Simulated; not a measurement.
Single-point calculation, with input and output: BHCl$_{2}$

BHCl$_{2}$, computed with RKS BHLYP-D4/def2-TZVPP.

The geometry comes from this level: PBE0-D4/def2-TZVP.

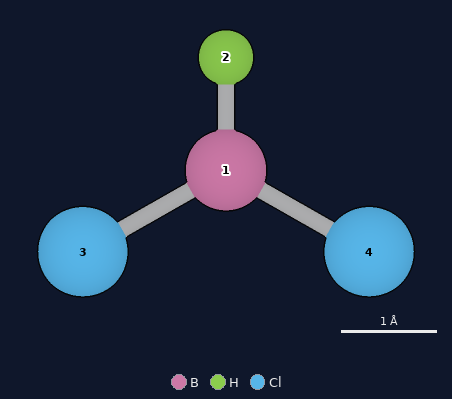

Fig. 1: The structure (ball-and-stick view, seen on its broad side; atoms are numbered from 1 in the order of the input). Bond lengths as drawn: B–Cl 1.73 Å and B–H 1.19 Å.

## Key numbers

| quantity | value |
| --- | --- |
| outcome | converged |
| total energy | −25740.6249 eV |
| mean-field energy | −25740.5202 eV |
| dispersion energy | −0.1047 eV |
| SCF solution under orbital rotations | stable |
| hardware | 4 threads of Oxide Virtual Turin-like, 27 GiB of memory available, shared host |
| wall time | 1.1 s (CPU time 3 s) |
| peak memory | 0.48 GiB |

## The input
```yaml
crystal:
  periodic: [false, false, false]
  atoms:
    - {symbol: B, position_ang: [-1.972664, 0.023279, -0.297338]}
    - {symbol: H, position_ang: [-2.093300, -0.624690, 0.689628]}
    - {symbol: Cl, position_ang: [-1.777424, -0.770951, -1.826280]}
    - {symbol: Cl, position_ang: [-1.993749, 1.754077, -0.194975]}
basis:
  gaussian: {orbitals: def2-TZVPP}
hamiltonian: {xc: {name: BHLYP}, dispersion: d4}
```

Command:
```bash
dft run in.yaml --threads 4 --pin off --events-out ev --progress --plain --max-ram 9574MiB
```

## Output
```
Functional definition: BHLYP
  name "BHLYP"
  cite "Becke, J. Chem. Phys. 98, 1372 (1993) doi:10.1063/1.464304"
  cite "Becke, Phys. Rev. A 38, 3098 (1988) doi:10.1103/PhysRevA.38.3098"
  cite "Lee, Yang & Parr, Phys. Rev. B 37, 785 (1988) doi:10.1103/PhysRevB.37.785"
  parameter a = 0.5
  exchange = (1 - a)*b88_x + a*exact_x
  correlation = lyp_c
956 factors; their error is unknown
mean field evaluation 1: about -25740.0355 eV, gradient 1.1e1 eV
mean field evaluation 2: about -25740.3187 eV, gradient 5.8e0 eV
mean field evaluation 4: about -25740.3734 eV, gradient 4.9e-1 eV
mean field evaluation 8: about -25740.5200 eV, gradient 2.3e-1 eV
mean field evaluation 16: about -25740.5200 eV, gradient 3.4e-5 eV
mean field -25740.52004581 eV, -945.9466641324 hartree, gradient 3.4e-5 eV, S^2 0.000000; 0 other end points of the search recorded, 0 dependent functions left out
reference -25740.52019665 eV, -945.9466696756 hartree; 20, 20 occupied and 109, 109 virtual orbitals, 956 factors
Total energy: -25740.62490305 eV, -945.9505175650 hartree
```
